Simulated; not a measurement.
# AlFH4Si: one molecule under many settings

Aim: run AlFH4Si under a spread of inputs, and see what each costs and gives.

Computed with an electronic-structure code, Gaussian basis. Level: the settings change from run to run.

### Step 1. The geometry

The geometry comes from an earlier relaxation with PBE0-D4 in a triple-zeta def2 set; it is a stationary point, not always the lowest conformer.

SMILES `F[SiH2][AlH2]`, 7 atoms, charge 0, spin multiplicity 1.

Atoms are counted from 1 here; the program's logs count them from 0.

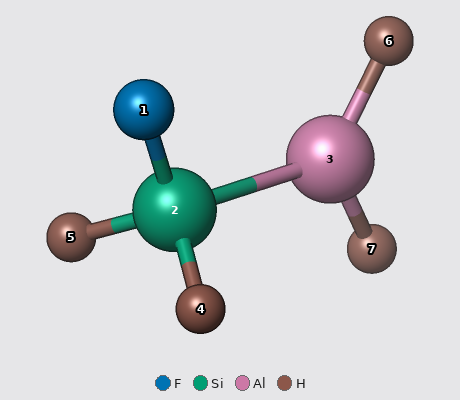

The structure; fluorine blue, silicon teal, aluminium pink, hydrogen brown; atoms are numbered from 1 in the order of the file.

### Step 2. r2SCAN50/aug-cc-pVDZ

This run has charge +1, multiplicity 2, D3(BJ) dispersion, the search for lower states set to off.

Contents of in.yaml:

```yaml
crystal:
  periodic: [false, false, false]
  atoms:
    - {symbol: F, position_ang: [-2.194578, 0.145068, 0.051040]}
    - {symbol: Si, position_ang: [-0.786483, -0.244198, -0.632679]}
    - {symbol: Al, position_ang: [1.116771, 0.304900, 0.839507]}
    - {symbol: H, position_ang: [-0.847869, -1.699066, -0.958097]}
    - {symbol: H, position_ang: [-0.719953, 0.480172, -1.935465]}
    - {symbol: H, position_ang: [0.909301, 0.963926, 2.267669]}
    - {symbol: H, position_ang: [2.584111, -0.018901, 0.322324]}
basis:
  gaussian: {orbitals: aug-cc-pVDZ}
total_charge: 1
magnetization: {spin_polarized: true, initial_magnetization: 1}
hamiltonian: {xc: {name: r2SCAN50}, dispersion: d3bj}
scf: {lower_state_search: off}
output: {forces: true}
```

Command:

```bash
dft run in.yaml --threads 2 --pin off --events-out ev --progress --plain --max-ram 4352MiB
```

The program printed:

```text
Warning: the engine holds no damping parameters fitted to this dispersion correction and functional, so the run takes those fitted to r2scan50 beside the three-body term, which d3bj leaves out (hamiltonian.dispersion, under Limitations)
Functional definition: r2SCAN50
  name "r2SCAN50"
  cite "Bursch, Neugebauer, Ehlert & Grimme, J. Chem. Phys. 156, 134105 (2022) doi:10.1063/5.0086040"
  cite "Furness, Kaplan, Ning, Perdew & Sun, J. Phys. Chem. Lett. 11, 8208 (2020) doi:10.1021/acs.jpclett.0c02405"
  cite "Furness, Kaplan, Ning, Perdew & Sun, J. Phys. Chem. Lett. 11, 9248 (2020) doi:10.1021/acs.jpclett.0c03077"
  parent r2scan
  parameter a = 0.5
  parameter k0 = 0.174
  parameter k1 = 0.065
  parameter a1 = 4.9479
  exchange = (1 - a)*r2scan_x(k0 = k0, k1 = k1, a1 = a1) + a*exact_x
  correlation = r2scan_c
these checks for a lower state are left out or cut short: stability, starts, cluster_reference, orbital_swaps, neighbouring_geometries, increment
1094 factors; integrals over basis functions are off by at most 6.9e-4 eV
mean field evaluation 1: about -17237.1548 eV, gradient 4.3e1 eV
mean field evaluation 2: about -17221.5632 eV, gradient 7.7e1 eV
mean field evaluation 4: about -17243.7289 eV, gradient 1.1e0 eV
mean field evaluation 8: about -17243.7789 eV, gradient 1.8e-1 eV
mean field evaluation 16: about -17243.7831 eV, gradient 5.7e-3 eV
mean field -17243.78306098 eV, -633.6973392352 hartree, gradient 4.6e-6 eV, S^2 0.762368; 0 other end points of the search recorded, 0 dependent functions left out
the calculation of the forces begins
reference -17243.78307085 eV, -633.6973395978 hartree; 20, 19 occupied and 93, 94 virtual orbitals, 1094 factors
Total energy: -17243.82363799 eV, -633.6988304127 hartree
Atom 0 at    -2.194578     0.145068     0.051040 Å, force     0.902600     0.059071     0.249545 eV/Å
Atom 1 at    -0.786483    -0.244198    -0.632679 Å, force    -3.298187    -0.841663    -2.305892 eV/Å
Atom 2 at     1.116771     0.304900     0.839507 Å, force     2.355743     0.665659     1.790058 eV/Å
Atom 3 at    -0.847869    -1.699066    -0.958097 Å, force     0.591695    -0.088501     0.707744 eV/Å
Atom 4 at    -0.719953     0.480172    -1.935465 Å, force     0.628356     0.528018     0.431301 eV/Å
Atom 5 at     0.909301     0.963926     2.267669 Å, force    -0.694653    -0.091703    -0.296463 eV/Å
Atom 6 at     2.584111    -0.018901     0.322324 Å, force    -0.485554    -0.230881    -0.576294 eV/Å
Dipole moment:     0.836699    -0.071199    -0.049312 e Å
Checks for a lower state left out: stability, starts, cluster_reference, orbital_swaps, neighbouring_geometries, increment
```

Wall time 7 s (2 threads of Arm Neoverse V1, shared host).

Largest force 4.111 eV/Å, ⟨S²⟩ 0.762.

### Step 3. PBE-QIDH/aug-cc-pVDZ

Edit in.yaml of step 2 so:

```diff
@@ -12,6 +12,2 @@
   gaussian: {orbitals: aug-cc-pVDZ}
-total_charge: 1
-magnetization: {spin_polarized: true, initial_magnetization: 1}
-hamiltonian: {xc: {name: r2SCAN50}, dispersion: d3bj}
-scf: {lower_state_search: off}
-output: {forces: true}
+hamiltonian: {xc: {name: PBE-QIDH}}
```

Same command.

The program printed:

```text
Functional definition: PBE-QIDH
  name "PBE-QIDH"
  cite "Brémond, Sancho-García, Pérez-Jiménez & Adamo, J. Chem. Phys. 141, 031101 (2014) doi:10.1063/1.4890314"
  cite "Perdew, Burke & Ernzerhof, Phys. Rev. Lett. 77, 3865 (1996) doi:10.1103/PhysRevLett.77.3865"
  parameter a = 3^(-1/3)
  parameter c = 1/3
  exchange = (1 - a)*pbe_x + a*exact_x
  correlation = (1 - c)*pbe_c + c*(mp2_os + mp2_ss)
1094 factors; integrals over basis functions are off by at most 6.9e-4 eV
mean field evaluation 1: about -17237.2384 eV, gradient 2.7e1 eV
mean field evaluation 2: about -17237.3216 eV, gradient 2.7e1 eV
mean field evaluation 4: about -17238.7162 eV, gradient 1.5e0 eV
mean field evaluation 8: about -17238.7306 eV, gradient 4.5e-2 eV
mean field evaluation 16: about -17238.7306 eV, gradient 2.4e-5 eV
mean field -17238.73056639 eV, -633.5116634836 hartree, gradient 4.3e-6 eV, S^2 0.000000; 0 other end points of the search recorded, 0 dependent functions left out
11 core orbitals not correlated: weight in the atoms' cores, before any rotation towards them, 1.000 or more for the frozen orbitals, at most 0.000 for the correlated occupied ones
reference -17238.73058502 eV, -633.5116641682 hartree; 9, 9 occupied and 93, 93 virtual orbitals, 1094 factors
second order -11.59974285 eV of doubles, -0.00000000 eV of singles
Total energy: -17242.59716597 eV, -633.6537583972 hartree
```

Wall time 3 s (2 threads of Arm Neoverse V1, shared host).

### Step 4. PBE0/STO-3G

This run has charge +1, multiplicity 2, D4 dispersion, high accuracy.

Edit in.yaml of step 3 so:

```diff
@@ -11,3 +11,6 @@
 basis:
-  gaussian: {orbitals: aug-cc-pVDZ}
-hamiltonian: {xc: {name: PBE-QIDH}}
+  gaussian: {orbitals: STO-3G}
+total_charge: 1
+magnetization: {spin_polarized: true, initial_magnetization: 1}
+hamiltonian: {xc: {name: PBE0}, dispersion: d4}
+accuracy: high
```

The command is unchanged.

The program printed:

```text
Functional definition: PBE0
  name "PBE0"
  cite "Adamo & Barone, J. Chem. Phys. 110, 6158 (1999) doi:10.1063/1.478522"
  cite "Perdew, Burke & Ernzerhof, Phys. Rev. Lett. 77, 3865 (1996) doi:10.1103/PhysRevLett.77.3865"
  parent pbe
  parameter a = 0.25
  parameter kappa = 0.804
  parameter beta = 0.06672455060314922
  exchange = (1 - a)*pbe_x(kappa = kappa, mu = beta*pi^2/3) + a*exact_x
  correlation = pbe_c(beta = beta)
499 factors; integrals over basis functions are off by at most 1.8e-8 eV
mean field evaluation 1: about -17025.0355 eV, gradient 2.3e1 eV
mean field evaluation 2: about -16928.0654 eV, gradient 1.4e2 eV
mean field evaluation 4: about -17030.3484 eV, gradient 4.0e0 eV
mean field evaluation 8: about -17030.4297 eV, gradient 9.9e-2 eV
mean field evaluation 16: about -17030.4298 eV, gradient 7.4e-5 eV
mean field -17030.42980557 eV, -625.8567517148 hartree, gradient 4.1e-8 eV, S^2 0.752608; 2 other end points of the search recorded, 0 dependent functions left out
reference -17030.42980716 eV, -625.8567517733 hartree; 20, 19 occupied and 7, 8 virtual orbitals, 499 factors
Total energy: -17030.50381617 eV, -625.8594715542 hartree
```

Run time: 2 s. Hardware: 2 threads of Arm Neoverse V1, shared host.

⟨S²⟩ 0.753.

### Step 5. B97/cc-pVDZ

Options: unrestricted orbitals, atoms shaken by 0.03 Å, relativity set to scalar, the search for lower states set to light.

Contents of in.yaml:

```yaml
crystal:
  periodic: [false, false, false]
  atoms:
    - {symbol: F, position_ang: [-2.179442, 0.152366, 0.041663]}
    - {symbol: Si, position_ang: [-0.766386, -0.271079, -0.687510]}
    - {symbol: Al, position_ang: [1.169929, 0.379883, 0.829328]}
    - {symbol: H, position_ang: [-0.835700, -1.707749, -0.948443]}
    - {symbol: H, position_ang: [-0.733334, 0.470590, -1.932593]}
    - {symbol: H, position_ang: [0.936997, 0.933743, 2.303412]}
    - {symbol: H, position_ang: [2.585834, -0.024960, 0.362646]}
basis:
  gaussian: {orbitals: cc-pVDZ}
magnetization: {spin_polarized: true, initial_magnetization: 0}
hamiltonian: {xc: {name: B97}, pseudopotentials: {relativity: scalar}}
scf: {lower_state_search: light}
output: {forces: true}
```

The command is unchanged.

The program printed:

```text
Functional definition: B97
  name "B97"
  cite "Becke, J. Chem. Phys. 107, 8554 (1997) doi:10.1063/1.475007"
  parameter cx = 0.1943
  parameter cx0 = 0.8094
  parameter cx1 = 0.5073
  parameter cx2 = 0.7481
  parameter css0 = 0.1737
  parameter css1 = 2.3487
  parameter css2 = -2.4868
  parameter cos0 = 0.9454
  parameter cos1 = 0.7471
  parameter cos2 = -4.5961
  exchange = spin_sum(e_x_unif_s*poly(b97_u_x, cx0, cx1, cx2)) + cx*exact_x
  correlation = spin_sum(e_c_pw_same_spin*poly(b97_u_same, css0, css1, css2))
      + integral(e_c_pw_opposite_spin*poly(b97_u_opposite, cos0, cos1, cos2))
664 factors; integrals over basis functions are off by at most 1.1e-3 eV
mean field evaluation 1: about -17280.0988 eV, gradient 2.1e1 eV
mean field evaluation 2: about -17278.3125 eV, gradient 3.4e1 eV
mean field evaluation 4: about -17281.7327 eV, gradient 4.0e-1 eV
mean field evaluation 8: about -17281.7987 eV, gradient 2.0e-2 eV
mean field evaluation 16: about -17281.7987 eV, gradient 2.4e-5 eV
mean field -17281.79868931 eV, -635.0943878082 hartree, gradient 2.4e-5 eV, S^2 0.000000; 0 other end points of the search recorded, 0 dependent functions left out
the calculation of the forces begins
reference -17281.79871692 eV, -635.0943888228 hartree; 20, 20 occupied and 50, 50 virtual orbitals, 664 factors
Total energy: -17281.79871692 eV, -635.0943888228 hartree
Relativity: scalar
Atom 0 at    -2.179442     0.152366     0.041663 Å, force    -0.712912     0.140048     0.358249 eV/Å
Atom 1 at    -0.766386    -0.271079    -0.687510 Å, force     0.947983     0.473714     1.066682 eV/Å
Atom 2 at     1.169929     0.379883     0.829328 Å, force    -0.996534    -0.346306     0.001629 eV/Å
Atom 3 at    -0.835700    -1.707749    -0.948443 Å, force    -0.004149    -0.708621    -0.215749 eV/Å
Atom 4 at    -0.733334     0.470590    -1.932593 Å, force     0.034760     0.355704    -0.965404 eV/Å
Atom 5 at     0.936997     0.933743     2.303412 Å, force    -0.010999     0.138530    -0.009238 eV/Å
Atom 6 at     2.585834    -0.024960     0.362646 Å, force     0.741850    -0.053070    -0.236169 eV/Å
Dipole moment:     0.340551     0.006651    -0.099428 e Å
```

Wall time 5.5 s (2 threads of Arm Neoverse V1, shared host).

Largest force 1.504 eV/Å, dipole 1.70 D, ⟨S²⟩ 0.000.

### Step 6. RPA/cc-pVTZ

Options: the search for lower states set to off.

Contents of in.yaml:

```yaml
crystal:
  periodic: [false, false, false]
  atoms:
    - {symbol: F, position_ang: [-2.194578, 0.145068, 0.051040]}
    - {symbol: Si, position_ang: [-0.786483, -0.244198, -0.632679]}
    - {symbol: Al, position_ang: [1.116771, 0.304900, 0.839507]}
    - {symbol: H, position_ang: [-0.847869, -1.699066, -0.958097]}
    - {symbol: H, position_ang: [-0.719953, 0.480172, -1.935465]}
    - {symbol: H, position_ang: [0.909301, 0.963926, 2.267669]}
    - {symbol: H, position_ang: [2.584111, -0.018901, 0.322324]}
basis:
  gaussian: {orbitals: cc-pVTZ}
hamiltonian: {xc: {name: HF}}
correlation: {method: rpa}
scf: {lower_state_search: off}
```

Same command.

The program printed:

```text
Functional definition: HF
  name "HF"
  cite "Fock, Z. Phys. 61, 126 (1930) doi:10.1007/BF01340294"
  parent pbe
  exchange = exact_x
  correlation = 0
these checks for a lower state are left out or cut short: stability, starts, cluster_reference, orbital_swaps, neighbouring_geometries, increment
912 factors; integrals over basis functions are off by at most 9.1e-4 eV
mean field evaluation 1: about -17215.0581 eV, gradient 2.7e1 eV
mean field evaluation 2: about -17215.2028 eV, gradient 2.8e1 eV
mean field evaluation 4: about -17217.0782 eV, gradient 2.4e0 eV
mean field evaluation 8: about -17217.1159 eV, gradient 8.8e-2 eV
mean field -17217.11597019 eV, -632.7173417242 hartree, gradient 5.8e-6 eV, S^2 0.000000; 0 other end points of the search recorded, 0 dependent functions left out
11 core orbitals not correlated: weight in the atoms' cores, before any rotation towards them, 1.000 or more for the frozen orbitals, at most 0.000 for the correlated occupied ones
reference -17217.11597019 eV, -632.7173417242 hartree; 9, 9 occupied and 134, 134 virtual orbitals, 912 factors
Total energy: -17232.88070031 eV, -633.2966848703 hartree
Checks for a lower state left out: stability, starts, cluster_reference, orbital_swaps, neighbouring_geometries, increment
```

Run time: 1.2 s. Hardware: 2 threads of Arm Neoverse V1, shared host.

(Continued in part 2 of 2.)
